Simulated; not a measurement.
Run report: C₂H₇GeIn, molecular dynamics (part 1 of 2)

The run: molecular dynamics of C₂H₇GeIn, SMILES C=[C]([GeH3])[InH2]. Method and program: UKS r2SCAN/def2-SVP.

The geometry comes from this level: PBE0-D4/def2-TZVP. Figures and captions count atoms from 1; the log counts them from 0 in places.

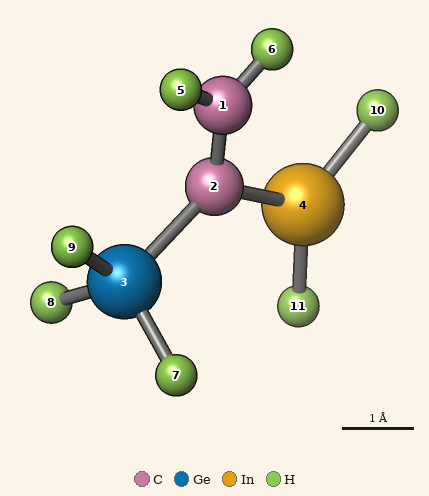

Figure 1. The structure as given in the input (ball-and-stick view, seen at a tilt; atoms are numbered from 1 in the order of the input). Sticks mark near contacts. Bond lengths as drawn: C–C 1.34 Å, C–Ge 1.94 Å, C–H 1.09 Å, C–In 2.15 Å, Ge–H 1.54 Å and H–In 1.72 to 1.73 Å.

Input
```yaml
crystal:
  periodic: [false, false, false]
  atoms:
    - {symbol: C, position_ang: [-0.731452, 1.443081, -0.032862]}
    - {symbol: C, position_ang: [-0.145489, 0.242835, -0.071662]}
    - {symbol: Ge, position_ang: [0.736069, -0.441418, 1.516343]}
    - {symbol: In, position_ang: [-0.234118, -0.842227, -1.924375]}
    - {symbol: H, position_ang: [-0.738705, 2.067626, 0.862927]}
    - {symbol: H, position_ang: [-1.240680, 1.876774, -0.893989]}
    - {symbol: H, position_ang: [2.224688, -0.711699, 1.224518]}
    - {symbol: H, position_ang: [0.097579, -1.776056, 1.946760]}
    - {symbol: H, position_ang: [0.619133, 0.575440, 2.670366]}
    - {symbol: H, position_ang: [-1.070721, -0.035276, -3.202927]}
    - {symbol: H, position_ang: [0.483696, -2.399091, -2.095088]}
basis:
  gaussian: {orbitals: def2-SVP}
magnetization: {spin_polarized: true, initial_magnetization: 0}
hamiltonian: {xc: {name: r2SCAN}}
md: {timestep: 2 fs, n_steps: 50, ensemble: nve, temperature: 500, initial_velocities: maxwell_boltzmann, seed: 245}
```

Run on 4 threads of AMD EPYC, 23 GiB of memory available, shared host.

Launched with:
```bash
dft run in.yaml --threads 4 --pin off --events-out ev --progress --plain --max-ram 10444MiB
```

Output
```
Functional definition: r2SCAN
  name "r2SCAN"
  cite "Furness, Kaplan, Ning, Perdew & Sun, J. Phys. Chem. Lett. 11, 8208 (2020) doi:10.1021/acs.jpclett.0c02405"
  cite "Furness, Kaplan, Ning, Perdew & Sun, J. Phys. Chem. Lett. 11, 9248 (2020) doi:10.1021/acs.jpclett.0c03077"
  parent r2scan
  parameter k0 = 0.174
  parameter k1 = 0.065
  parameter a1 = 4.9479
  exchange = r2scan_x(k0 = k0, k1 = k1, a1 = a1)
  correlation = r2scan_c
1389 factors; their error is unknown
mean field evaluation 1: about -63862.5418 eV, gradient 3.7e1 eV
mean field evaluation 2: about -63826.3793 eV, gradient 7.7e1 eV
mean field evaluation 4: about -63869.7126 eV, gradient 5.0e0 eV
mean field evaluation 8: about -63869.8047 eV, gradient 2.0e-1 eV
mean field evaluation 16: about -63869.7462 eV, gradient 5.2e-5 eV
mean field -63869.74619904 eV, -2347.1698803460 hartree, gradient 5.2e-5 eV, S^2 0.000000; 0 other end points of the search recorded, 0 dependent functions left out
the calculation of the forces begins
reference -63869.74621840 eV, -2347.1698810573 hartree; 36, 36 occupied and 85, 85 virtual orbitals, 1389 factors
md step     0: t =     0.00 fs  T =   500.0 K  F+E_penalty+E_count = -63869.74619904 eV  E_kin = 0.581670 eV  conserved = -63869.16452905 eV  (33 SCF iters)
these checks for a lower state are left out or cut short: starts, cluster_reference, orbital_swaps, neighbouring_geometries, increment
1389 factors; their error is unknown
mean field -63869.68179311 eV, -2347.1675134714 hartree, gradient 1.1e-5 eV, S^2 0.000000; 0 other end points of the search recorded, 0 dependent functions left out
the calculation of the forces begins
reference -63869.68181253 eV, -2347.1675141851 hartree; 36, 36 occupied and 85, 85 virtual orbitals, 1389 factors
md step     1: t =     2.00 fs  T =   449.2 K  F+E_penalty+E_count = -63869.68179311 eV  E_kin = 0.522625 eV  conserved = -63869.15916761 eV  (36 SCF iters)
[... from here on the SCF iterations and repeated set-up lines of each step are left out, up to the last step ...]
md step     2: t =     4.00 fs  T =   345.9 K  F+E_penalty+E_count = -63869.55393597 eV  E_kin = 0.402413 eV  conserved = -63869.15152259 eV  (34 SCF iters)
md step     3: t =     6.00 fs  T =   276.0 K  F+E_penalty+E_count = -63869.47331680 eV  E_kin = 0.321029 eV  conserved = -63869.15228775 eV  (36 SCF iters)
md step     4: t =     8.00 fs  T =   239.1 K  F+E_penalty+E_count = -63869.43415343 eV  E_kin = 0.278143 eV  conserved = -63869.15601091 eV  (36 SCF iters)
md step     5: t =    10.00 fs  T =   199.9 K  F+E_penalty+E_count = -63869.38598264 eV  E_kin = 0.232543 eV  conserved = -63869.15343927 eV  (36 SCF iters)
md step     6: t =    12.00 fs  T =   188.2 K  F+E_penalty+E_count = -63869.36762203 eV  E_kin = 0.218944 eV  conserved = -63869.14867770 eV  (36 SCF iters)
md step     7: t =    14.00 fs  T =   245.2 K  F+E_penalty+E_count = -63869.43910933 eV  E_kin = 0.285309 eV  conserved = -63869.15380082 eV  (37 SCF iters)
md step     8: t =    16.00 fs  T =   323.2 K  F+E_penalty+E_count = -63869.53404740 eV  E_kin = 0.375962 eV  conserved = -63869.15808563 eV  (36 SCF iters)
md step     9: t =    18.00 fs  T =   366.7 K  F+E_penalty+E_count = -63869.58485147 eV  E_kin = 0.426625 eV  conserved = -63869.15822678 eV  (36 SCF iters)
md step    10: t =    20.00 fs  T =   367.9 K  F+E_penalty+E_count = -63869.58533815 eV  E_kin = 0.428036 eV  conserved = -63869.15730185 eV  (36 SCF iters)
md step    11: t =    22.00 fs  T =   342.8 K  F+E_penalty+E_count = -63869.55488616 eV  E_kin = 0.398846 eV  conserved = -63869.15603980 eV  (36 SCF iters)
md step    12: t =    24.00 fs  T =   301.4 K  F+E_penalty+E_count = -63869.50829110 eV  E_kin = 0.350622 eV  conserved = -63869.15766957 eV  (35 SCF iters)
md step    13: t =    26.00 fs  T =   234.4 K  F+E_penalty+E_count = -63869.42801096 eV  E_kin = 0.272679 eV  conserved = -63869.15533184 eV  (35 SCF iters)
md step    14: t =    28.00 fs  T =   170.2 K  F+E_penalty+E_count = -63869.34887987 eV  E_kin = 0.197998 eV  conserved = -63869.15088155 eV  (36 SCF iters)
md step    15: t =    30.00 fs  T =   154.3 K  F+E_penalty+E_count = -63869.33083495 eV  E_kin = 0.179553 eV  conserved = -63869.15128175 eV  (37 SCF iters)
md step    16: t =    32.00 fs  T =   188.8 K  F+E_penalty+E_count = -63869.37299961 eV  E_kin = 0.219633 eV  conserved = -63869.15336674 eV  (36 SCF iters)
md step    17: t =    34.00 fs  T =   244.6 K  F+E_penalty+E_count = -63869.44035128 eV  E_kin = 0.284546 eV  conserved = -63869.15580495 eV  (35 SCF iters)
md step    18: t =    36.00 fs  T =   293.4 K  F+E_penalty+E_count = -63869.49759175 eV  E_kin = 0.341303 eV  conserved = -63869.15628856 eV  (35 SCF iters)
md step    19: t =    38.00 fs  T =   321.3 K  F+E_penalty+E_count = -63869.53249619 eV  E_kin = 0.373833 eV  conserved = -63869.15866299 eV  (35 SCF iters)
md step    20: t =    40.00 fs  T =   307.1 K  F+E_penalty+E_count = -63869.51509640 eV  E_kin = 0.357236 eV  conserved = -63869.15786057 eV  (35 SCF iters)
md step    21: t =    42.00 fs  T =   264.1 K  F+E_penalty+E_count = -63869.46083618 eV  E_kin = 0.307230 eV  conserved = -63869.15360627 eV  (35 SCF iters)
md step    22: t =    44.00 fs  T =   232.2 K  F+E_penalty+E_count = -63869.42483524 eV  E_kin = 0.270118 eV  conserved = -63869.15471711 eV  (34 SCF iters)
md step    23: t =    46.00 fs  T =   205.7 K  F+E_penalty+E_count = -63869.39537759 eV  E_kin = 0.239279 eV  conserved = -63869.15609847 eV  (36 SCF iters)
md step    24: t =    48.00 fs  T =   172.8 K  F+E_penalty+E_count = -63869.35463685 eV  E_kin = 0.200985 eV  conserved = -63869.15365209 eV  (36 SCF iters)
md step    25: t =    50.00 fs  T =   157.9 K  F+E_penalty+E_count = -63869.33444750 eV  E_kin = 0.183645 eV  conserved = -63869.15080280 eV  (38 SCF iters)
md step    26: t =    52.00 fs  T =   193.1 K  F+E_penalty+E_count = -63869.37647946 eV  E_kin = 0.224638 eV  conserved = -63869.15184104 eV  (38 SCF iters)
md step    27: t =    54.00 fs  T =   260.8 K  F+E_penalty+E_count = -63869.46108057 eV  E_kin = 0.303454 eV  conserved = -63869.15762684 eV  (37 SCF iters)
md step    28: t =    56.00 fs  T =   304.1 K  F+E_penalty+E_count = -63869.51125532 eV  E_kin = 0.353732 eV  conserved = -63869.15752307 eV  (36 SCF iters)
md step    29: t =    58.00 fs  T =   317.4 K  F+E_penalty+E_count = -63869.52494629 eV  E_kin = 0.369290 eV  conserved = -63869.15565621 eV  (36 SCF iters)
md step    30: t =    60.00 fs  T =   317.8 K  F+E_penalty+E_count = -63869.52674962 eV  E_kin = 0.369700 eV  conserved = -63869.15704913 eV  (34 SCF iters)
md step    31: t =    62.00 fs  T =   292.8 K  F+E_penalty+E_count = -63869.49917460 eV  E_kin = 0.340656 eV  conserved = -63869.15851898 eV  (34 SCF iters)
md step    32: t =    64.00 fs  T =   226.3 K  F+E_penalty+E_count = -63869.42015824 eV  E_kin = 0.263313 eV  conserved = -63869.15684527 eV  (36 SCF iters)
md step    33: t =    66.00 fs  T =   145.7 K  F+E_penalty+E_count = -63869.31964888 eV  E_kin = 0.169460 eV  conserved = -63869.15018928 eV  (36 SCF iters)
md step    34: t =    68.00 fs  T =   118.9 K  F+E_penalty+E_count = -63869.28842691 eV  E_kin = 0.138375 eV  conserved = -63869.15005150 eV  (34 SCF iters)
md step    35: t =    70.00 fs  T =   152.8 K  F+E_penalty+E_count = -63869.33166340 eV  E_kin = 0.177770 eV  conserved = -63869.15389383 eV  (36 SCF iters)
md step    36: t =    72.00 fs  T =   207.3 K  F+E_penalty+E_count = -63869.39632355 eV  E_kin = 0.241109 eV  conserved = -63869.15521448 eV  (36 SCF iters)
md step    37: t =    74.00 fs  T =   255.3 K  F+E_penalty+E_count = -63869.45467749 eV  E_kin = 0.297055 eV  conserved = -63869.15762272 eV  (36 SCF iters)
md step    38: t =    76.00 fs  T =   275.8 K  F+E_penalty+E_count = -63869.47739478 eV  E_kin = 0.320863 eV  conserved = -63869.15653176 eV  (34 SCF iters)
md step    39: t =    78.00 fs  T =   277.0 K  F+E_penalty+E_count = -63869.47770356 eV  E_kin = 0.322278 eV  conserved = -63869.15542593 eV  (35 SCF iters)
md step    40: t =    80.00 fs  T =   270.9 K  F+E_penalty+E_count = -63869.47065046 eV  E_kin = 0.315119 eV  conserved = -63869.15553105 eV  (34 SCF iters)
md step    41: t =    82.00 fs  T =   258.4 K  F+E_penalty+E_count = -63869.45645833 eV  E_kin = 0.300627 eV  conserved = -63869.15583149 eV  (35 SCF iters)
md step    42: t =    84.00 fs  T =   227.6 K  F+E_penalty+E_count = -63869.42308189 eV  E_kin = 0.264813 eV  conserved = -63869.15826910 eV  (35 SCF iters)
md step    43: t =    86.00 fs  T =   164.4 K  F+E_penalty+E_count = -63869.34451645 eV  E_kin = 0.191205 eV  conserved = -63869.15331142 eV  (35 SCF iters)
md step    44: t =    88.00 fs  T =   122.2 K  F+E_penalty+E_count = -63869.29072626 eV  E_kin = 0.142134 eV  conserved = -63869.14859255 eV  (36 SCF iters)
md step    45: t =    90.00 fs  T =   154.1 K  F+E_penalty+E_count = -63869.33074861 eV  E_kin = 0.179283 eV  conserved = -63869.15146566 eV  (36 SCF iters)
md step    46: t =    92.00 fs  T =   228.6 K  F+E_penalty+E_count = -63869.42359606 eV  E_kin = 0.265887 eV  conserved = -63869.15770932 eV  (35 SCF iters)
md step    47: t =    94.00 fs  T =   269.0 K  F+E_penalty+E_count = -63869.47367651 eV  E_kin = 0.312936 eV  conserved = -63869.16074083 eV  (36 SCF iters)
md step    48: t =    96.00 fs  T =   251.4 K  F+E_penalty+E_count = -63869.44601878 eV  E_kin = 0.292454 eV  conserved = -63869.15356521 eV  (36 SCF iters)
md step    49: t =    98.00 fs  T =   242.3 K  F+E_penalty+E_count = -63869.43513967 eV  E_kin = 0.281822 eV  conserved = -63869.15331774 eV  (36 SCF iters)
these checks for a lower state are left out or cut short: starts, cluster_reference, orbital_swaps, neighbouring_geometries, increment
1389 factors; their error is unknown
mean field -63869.44763298 eV, -2347.1589082454 hartree, gradient 2.7e-5 eV, S^2 0.000000; 0 other end points of the search recorded, 0 dependent functions left out
the calculation of the forces begins
reference -63869.44765273 eV, -2347.1589089715 hartree; 36, 36 occupied and 85, 85 virtual orbitals, 1389 factors
1389 factors; their error is unknown
mean field evaluation 416: about -63869.5064 eV, gradient 3.3e-2 eV
mean field -63869.44763298 eV, -2347.1589082454 hartree, gradient 2.7e-5 eV, S^2 0.000000; 1 other end points of the search recorded, 0 dependent functions left out
the calculation of the forces begins
reference -63869.44765273 eV, -2347.1589089715 hartree; 36, 36 occupied and 85, 85 virtual orbitals, 1389 factors
md step    50: t =   100.00 fs  T =   247.9 K  F+E_penalty+E_count = -63869.44763298 eV  E_kin = 0.288359 eV  conserved = -63869.15927365 eV  (34 SCF iters)
```

The run behind this (11 atoms in its input) needed 3.1 min of wall time on 4 threads of AMD EPYC 7B13. The machine was shared with other jobs. The program was a development build.
